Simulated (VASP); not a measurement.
# Neighbours in TiFe, shell by shell

TiFe in the cubic space group Pm3̄m, a = 2.912 Å. The picture shows the structure after relaxing cell and atoms with PBEsol in VASP.

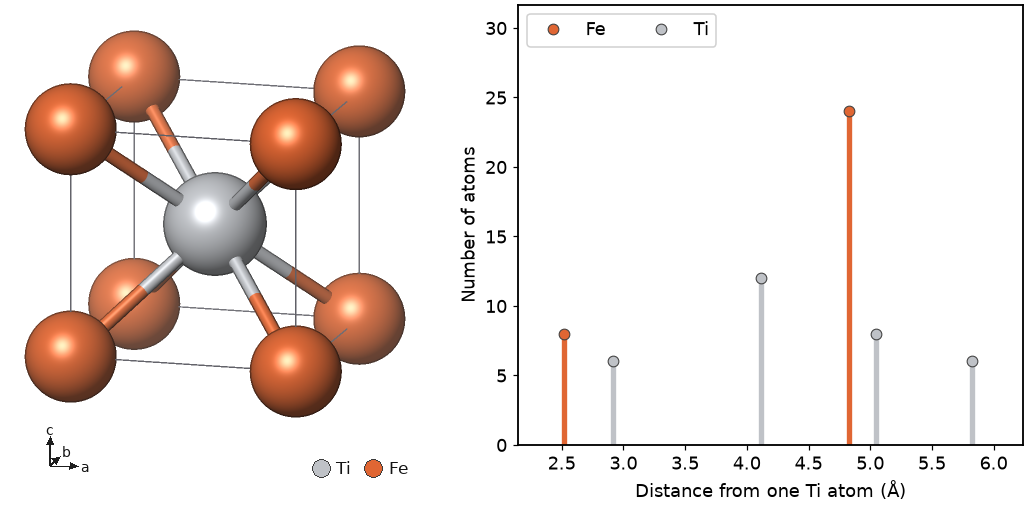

Counting outward from one Ti, the atoms come in shells: 8 Fe at 2.52 Å, 6 Ti at 2.91 Å, 12 Ti at 4.12 Å and 24 Fe at 4.83 Å. A pair distribution function has its peaks at these distances, each broadened by the atoms' motion. The nearest other Ti atoms lie 2.91 Å away, 1.15 times as far as the first shell.

| distance (Å) | element | atoms |
| --- | --- | --- |
| 2.522 | Fe | 8 |
| 2.912 | Ti | 6 |
| 4.119 | Ti | 12 |
| 4.830 | Fe | 24 |
| 5.045 | Ti | 8 |
| 5.825 | Ti | 6 |

Run time: 23 s on 2 MPI ranks of Intel Xeon 6975P-C (Granite Rapids), shared host (VASP, cell relaxation, PBEsol, spin-polarised, TiFe, 2 atoms, k-mesh 10×10×10, cutoff 470 eV).
